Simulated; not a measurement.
# How the atoms sit in ThIr₂

ThIr₂ (space group Fd3̄m, No. 227); a = 7.616 Å. This is the relaxed structure, by PBEsol.

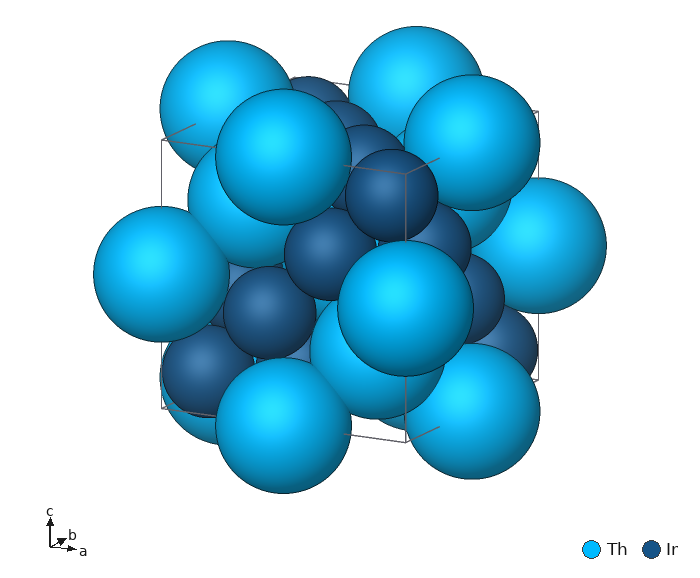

Balls are drawn so that nearest neighbours touch.

Each Th has four Th neighbours, 3.30 Å away, at the corners of a regular tetrahedron. Each Ir has six Th and six Ir neighbours, six at 2.69 Å and six at 3.16 Å, at the corners of a distorted icosahedron.

With 8 formula units in a cell of 441.8 Å³ the density is 18.53 g/cm³. The relaxed cell's volume is 1.0 % smaller than the measured one.

The run (cell relaxation, PBEsol, ThIr2, 6 atoms, k-mesh 8×8×8, cutoff 420 eV) took 32 s on 4 threads of Arm Neoverse N1, shared host.
